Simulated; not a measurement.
# BNH₄ (triplet): a spread of methods, bases and active spaces at distance B1–H4 along a hydrogen transfer = 1.194 Å

What do other methods, bases and active spaces give for BNH₄ (triplet) at this geometry, and how long do they take?

Computed with an electronic-structure code, Gaussian basis. Level: the settings change from run to run.

**1. The system**

The geometry derives from fragments relaxed apart (PBE0/def2-TZVP) and kept rigid, so it is no stationary point. A hydrogen atom is moved between rigid fragments.

6 atoms, charge 0, spin multiplicity 3.

Atoms are counted from 1 here; the program's logs count them from 0.

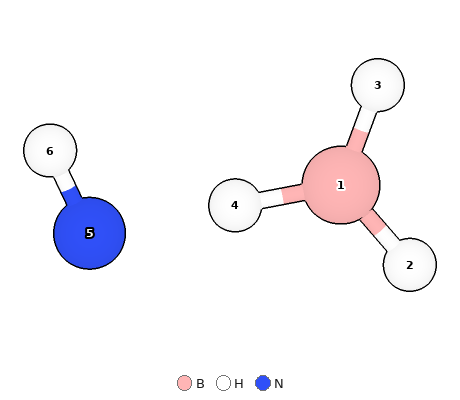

The geometry (boron pink, hydrogen white, nitrogen blue); atoms are numbered from 1 in the order of the file.

**2. CCSD on UHF/cc-pVDZ**

in.yaml reads:

```yaml
crystal:
  periodic: [false, false, false]
  atoms:
    - {symbol: B, position_ang: [-1.486432, 0.035086, 0.000000]}
    - {symbol: H, position_ang: [-2.083165, 1.068657, 0.000000]}
    - {symbol: H, position_ang: [-2.083166, -0.998486, 0.000000]}
    - {symbol: H, position_ang: [-0.292967, 0.035086, 0.000000]}
    - {symbol: N, position_ang: [1.351568, 0.035086, 0.000000]}
    - {symbol: H, position_ang: [1.620650, -0.969141, 0.000000]}
basis:
  gaussian: {orbitals: cc-pVDZ}
magnetization: {spin_polarized: true, initial_magnetization: 2}
correlation: {method: ccsd, electrons: outside_noble_gas}
scf: {lower_state_search: off}
```

Run with:

```
$ dft run in.yaml --threads 1 --pin off --events-out ev --progress --plain --max-ram 2393MiB
```

The log of the run, shortened:

```text
Functional definition: HF
  name "HF"
  cite "Fock, Z. Phys. 61, 126 (1930) doi:10.1007/BF01340294"
  parent pbe
[...]
442 factors; integrals over basis functions are off by at most 1.5e-3 eV
[...]
mean field -2213.11118546 eV, -81.3303359651 hartree, gradient 3.2e-6 eV, S^2 2.017529; 0 other end points of the search recorded, 0 dependent functions left out
2 core orbitals not correlated: weight in the atoms' cores, before any rotation towards them, 1.000 or more for the frozen orbitals, at most 0.000 for the correlated occupied ones
reference -2213.11118546 eV, -81.3303359651 hartree; 7, 5 occupied and 39, 41 virtual orbitals, 442 factors
second order -5.54503424 eV of doubles, -0.00000000 eV of singles
cycle   1  -6.42020385 eV  change   -8.8e-1 eV  update   5.9e-2
[...]
cycle  12  -6.72918956 eV  change    1.5e-6 eV  update   6.1e-6
Total energy: -2219.84037502 eV, -81.5776291202 hartree
Checks for a lower state left out: stability, starts, cluster_reference, orbital_swaps, neighbouring_geometries, increment
```

It took 1.5 s on 1 thread of Arm Neoverse N1, shared host.

From the report: ⟨S²⟩ of the determinant 2.018 (pure triplet: 2.00); correlation -6.7292 eV; T1 0.011; largest double amplitude 0.04.

**3. MP2 on ROHF/6-31G***

Changes to in.yaml since step 2:

```diff
@@ -10,5 +10,4 @@
 basis:
-  gaussian: {orbitals: cc-pVDZ}
-magnetization: {spin_polarized: true, initial_magnetization: 2}
-correlation: {method: ccsd, electrons: outside_noble_gas}
-scf: {lower_state_search: off}
+  gaussian: {orbitals: "6-31G*"}
+magnetization: {spin_polarized: false, initial_magnetization: 2}
+correlation: {method: mp2, electrons: valence}
```

The command is unchanged.

The log of the run:

```text
Functional definition: HF
  name "HF"
  cite "Fock, Z. Phys. 61, 126 (1930) doi:10.1007/BF01340294"
  parent pbe
  exchange = exact_x
  correlation = 0
403 factors; integrals over basis functions are off by at most 8.4e-4 eV
mean field evaluation 1: about -2210.6206 eV, gradient 1.5e1 eV
mean field evaluation 2: about -2210.6215 eV, gradient 1.5e1 eV
mean field evaluation 4: about -2212.6106 eV, gradient 2.5e0 eV
mean field evaluation 8: about -2212.6626 eV, gradient 1.6e-3 eV
mean field -2212.66260765 eV, -81.3138510345 hartree, gradient 2.5e-6 eV, S^2 2.000000; 0 other end points of the search recorded, 0 dependent functions left out
mean field evaluation 16: about -2212.8021 eV, gradient 2.2e0 eV
2 core orbitals not correlated: weight in the atoms' cores, before any rotation towards them, 1.000 or more for the frozen orbitals, at most 0.000 for the correlated occupied ones
reference -2212.66260765 eV, -81.3138510345 hartree; 7, 5 occupied and 29, 31 virtual orbitals, 403 factors
second order -4.98344572 eV of doubles, -0.13016529 eV of singles
Total energy: -2217.77621866 eV, -81.5017727729 hartree
```

Run time: 0.45 s. Hardware: 1 thread of Arm Neoverse N1, shared host.

**4. CASSCF(2,4)/STO-3G**

Changes to in.yaml since step 3:

```diff
@@ -10,4 +10,7 @@
 basis:
-  gaussian: {orbitals: "6-31G*"}
+  gaussian: {orbitals: STO-3G}
 magnetization: {spin_polarized: false, initial_magnetization: 2}
-correlation: {method: mp2, electrons: valence}
+hamiltonian: {pseudopotentials: {relativity: scalar}}
+correlation: {active_space: {window: {electrons: 2, orbitals: 4}}}
+accuracy: high
+scf: {lower_state_search: full}
```

Launched as before.

The log of the run:

```text
Functional definition: HF
  name "HF"
  cite "Fock, Z. Phys. 61, 126 (1930) doi:10.1007/BF01340294"
  parent pbe
  exchange = exact_x
  correlation = 0
220 factors; integrals over basis functions are off by at most 2.9e-8 eV
mean field evaluation 1: about -2183.9525 eV, gradient 1.4e1 eV
mean field evaluation 2: about -2184.0019 eV, gradient 1.4e1 eV
mean field evaluation 4: about -2185.8711 eV, gradient 9.6e-1 eV
mean field evaluation 8: about -2185.8768 eV, gradient 3.9e-4 eV
mean field evaluation 16: about -2086.1285 eV, gradient 3.2e1 eV
mean field evaluation 32: about -2183.7023 eV, gradient 2.1e1 eV
mean field evaluation 64: about -2185.8766 eV, gradient 1.5e-1 eV
mean field evaluation 96: about -2185.8024 eV, gradient 2.5e0 eV
mean field -2185.87676192 eV, -80.3294893602 hartree, gradient 2.8e-8 eV, S^2 2.000000; 5 other end points of the search recorded, 0 dependent functions left out
reference -2185.87676192 eV, -80.3294893602 hartree; 9, 7 occupied and 5, 7 virtual orbitals, 220 factors
state -2185.87680591 eV, -80.3294909768 hartree
Total energy: -2185.87680591 eV, -80.3294909768 hartree
Relativity: scalar
```

Wall time 0.42 s (1 thread of Arm Neoverse N1, shared host).

From the report: 16 determinants; active occupations 1.00, 1.00, 0.00, 0.00.

**5. BCCD/def2-mTZVP**

Changes to in.yaml since step 4:

```diff
@@ -10,7 +10,5 @@
 basis:
-  gaussian: {orbitals: STO-3G}
+  gaussian: {orbitals: def2-mTZVP, point_charges: [{charge: 0.50, position_ang: [5.356, 0.347, -0.176]}]}
 magnetization: {spin_polarized: false, initial_magnetization: 2}
-hamiltonian: {pseudopotentials: {relativity: scalar}}
-correlation: {active_space: {window: {electrons: 2, orbitals: 4}}}
-accuracy: high
-scf: {lower_state_search: full}
+hamiltonian: {xc: {name: PBE}}
+correlation: {method: bccd, electrons: outside_noble_gas, diis_vectors: 2}
```

Same command.

The log of the run, shortened:

```text
Functional definition: PBE
  name "PBE"
  cite "Perdew, Burke & Ernzerhof, Phys. Rev. Lett. 77, 3865 (1996) doi:10.1103/PhysRevLett.77.3865"
  parent pbe
[...]
474 factors; integrals over basis functions are off by at most 1.2e-3 eV
[...]
mean field -2223.39414853 eV, -81.7082278877 hartree, gradient 3.7e-6 eV, S^2 2.000000; 1 other end points of the search recorded, 0 dependent functions left out
[...]
2 core orbitals not correlated: weight in the atoms' cores, before any rotation towards them, 1.000 or more for the frozen orbitals, at most 0.000 for the correlated occupied ones
reference -2212.65722689 eV, -81.3136532953 hartree; 7, 5 occupied and 41, 43 virtual orbitals, 474 factors
second order -5.72189636 eV of doubles, -0.54187676 eV of singles
cycle   1  -6.77172470 eV  change   -5.0e-1 eV  update   5.9e-2
[...]
cycle  13  -7.02484000 eV  change   -3.8e-6 eV  update   1.2e-5
Total energy: -2219.68206689 eV, -81.5718114038 hartree
```

Wall time 5.5 s (1 thread of Arm Neoverse N1, shared host).

From the report: correlation -7.0248 eV; largest double amplitude 0.03.

**6. BCCD on ROHF/cc-pVDZ**

Changes to in.yaml since step 5:

```diff
@@ -10,5 +10,5 @@
 basis:
-  gaussian: {orbitals: def2-mTZVP, point_charges: [{charge: 0.50, position_ang: [5.356, 0.347, -0.176]}]}
+  gaussian: {orbitals: cc-pVDZ}
 magnetization: {spin_polarized: false, initial_magnetization: 2}
-hamiltonian: {xc: {name: PBE}}
-correlation: {method: bccd, electrons: outside_noble_gas, diis_vectors: 2}
+correlation: {method: bccd, electrons: outside_noble_gas}
+accuracy: high
```

Launched as before.

The log of the run, shortened:

```text
Functional definition: HF
  name "HF"
  cite "Fock, Z. Phys. 61, 126 (1930) doi:10.1007/BF01340294"
  parent pbe
[...]
1036 factors; integrals over basis functions are off by at most 3.3e-9 eV
[...]
mean field -2212.89617047 eV, -81.3224343099 hartree, gradient 1.3e-8 eV, S^2 2.000000; 0 other end points of the search recorded, 0 dependent functions left out
2 core orbitals not correlated: weight in the atoms' cores, before any rotation towards them, 1.000 or more for the frozen orbitals, at most 0.000 for the correlated occupied ones
reference -2212.89617047 eV, -81.3224343099 hartree; 7, 5 occupied and 39, 41 virtual orbitals, 1036 factors
second order -5.62813955 eV of doubles, -0.12832885 eV of singles
cycle   1  -6.66119299 eV  change   -9.0e-1 eV  update   6.0e-2
[...]
cycle  25  -6.93772257 eV  change  -2.3e-10 eV  update   1.5e-9
Total energy: -2219.83389304 eV, -81.5773909117 hartree
```

It took 7.5 s on 1 thread of Arm Neoverse N1, shared host; peak memory 0.26 GiB.

From the report: correlation -6.9377 eV; largest double amplitude 0.04.

**7. HF/6-31G**

Changes to in.yaml since step 6:

```diff
@@ -10,5 +10,5 @@
 basis:
-  gaussian: {orbitals: cc-pVDZ}
+  gaussian: {orbitals: 6-31G}
 magnetization: {spin_polarized: false, initial_magnetization: 2}
-correlation: {method: bccd, electrons: outside_noble_gas}
-accuracy: high
+hamiltonian: {xc: hf}
+output: {forces: true, orbitals: {seedname: orbitals}}
```

Same command.

The log of the run, shortened:

```text
Functional definition: HF
  name "HF"
  cite "Fock, Z. Phys. 61, 126 (1930) doi:10.1007/BF01340294"
  parent pbe
[...]
386 factors; integrals over basis functions are off by at most 3.1e-4 eV
[...]
mean field -2211.95140757 eV, -81.2877149135 hartree, gradient 2.4e-5 eV, S^2 2.000000; 0 other end points of the search recorded, 0 dependent functions left out
[...]
reference -2211.95140757 eV, -81.2877149135 hartree; 9, 7 occupied and 17, 19 virtual orbitals, 386 factors
Total energy: -2211.95140757 eV, -81.2877149135 hartree
Atom 0 at    -1.486432     0.035086     0.000000 Å, force    -0.422962    -0.093489     0.000000 eV/Å
Atom 1 at    -2.083165     1.068657     0.000000 Å, force     0.055168    -0.153437     0.000000 eV/Å
Atom 2 at    -2.083166    -0.998486     0.000000 Å, force    -0.038055     0.128263    -0.000000 eV/Å
Atom 3 at    -0.292967     0.035086     0.000000 Å, force    -1.807990     0.057251     0.000000 eV/Å
Atom 4 at     1.351568     0.035086     0.000000 Å, force     2.451425    -0.225908     0.000000 eV/Å
Atom 5 at     1.620650    -0.969141     0.000000 Å, force    -0.237587     0.287319    -0.000000 eV/Å
Dipole moment:     0.111344    -0.351964    -0.000000 e Å
```

It took 0.39 s on 1 thread of Arm Neoverse N1, shared host.

**8. CCSD(T) on ROHF/cc-pVDZ**

Changes to in.yaml since step 7:

```diff
@@ -10,5 +10,5 @@
 basis:
-  gaussian: {orbitals: 6-31G}
+  gaussian: {orbitals: cc-pVDZ}
 magnetization: {spin_polarized: false, initial_magnetization: 2}
-hamiltonian: {xc: hf}
-output: {forces: true, orbitals: {seedname: orbitals}}
+correlation: {method: ccsd_t, electrons: outside_noble_gas}
+accuracy: high
```

Launched as before.

The log of the run, shortened:

```text
Functional definition: HF
  name "HF"
  cite "Fock, Z. Phys. 61, 126 (1930) doi:10.1007/BF01340294"
  parent pbe
[...]
1036 factors; integrals over basis functions are off by at most 3.3e-9 eV
[...]
mean field -2212.89617047 eV, -81.3224343099 hartree, gradient 1.3e-8 eV, S^2 2.000000; 0 other end points of the search recorded, 0 dependent functions left out
2 core orbitals not correlated: weight in the atoms' cores, before any rotation towards them, 1.000 or more for the frozen orbitals, at most 0.000 for the correlated occupied ones
reference -2212.89617047 eV, -81.3224343099 hartree; 7, 5 occupied and 39, 41 virtual orbitals, 1036 factors
second order -5.62813955 eV of doubles, -0.12832885 eV of singles
cycle   1  -6.64185663 eV  change   -8.8e-1 eV  update   6.0e-2
[...]
cycle  25  -6.94068162 eV  change   2.1e-10 eV  update   1.0e-9
perturbative correction -0.10996831 eV, -0.0040412607 hartree
Total energy: -2219.94682040 eV, -81.5815409157 hartree
```

It took 6 s on 1 thread of Arm Neoverse N1, shared host.

From the report: correlation -7.0506 eV; T1 0.018; largest double amplitude 0.04.

**9. The runs in one table**

Where basis and cores are those of an earlier UCCSDT(Q)/cc-pVDZ run (-2219.9745 eV), and the state is the same kind, the miss against it is given.

```tsv
level	correlated	functions	energy (eV)	from UCCSDT(Q) (meV)	time
CCSD on UHF/cc-pVDZ	outside noble gas	48	-2219.8404	134.1	1.5 s
MP2 on ROHF/6-31G*	valence	38	-2217.7762		0.45 s
CASSCF(2,4)/STO-3G (relativity set)		14	-2185.8768		0.42 s
BCCD/def2-mTZVP (beside a point charge, on PBE orbitals)	outside noble gas	50	-2219.6821		5.5 s
BCCD on ROHF/cc-pVDZ	outside noble gas	48	-2219.8339	140.6	7.5 s
HF/6-31G		26	-2211.9514		0.39 s
CCSD(T) on ROHF/cc-pVDZ	outside noble gas	48	-2219.9468	27.7	6 s
```

**10. Results**

| quantity | value |
| --- | --- |
| runs | 7 |
| quickest | HF/6-31G, 0.39 s |
| slowest | BCCD on ROHF/cc-pVDZ, 7.5 s |

What this shows: Total energies in different bases, with other cores or another treatment of relativity can't be set against each other. BCCD on ROHF/cc-pVDZ took 19 times as long as HF/6-31G; the jobs differ in more than the method. Among the correlated runs with a miss given, it spans +28 to +141 meV.
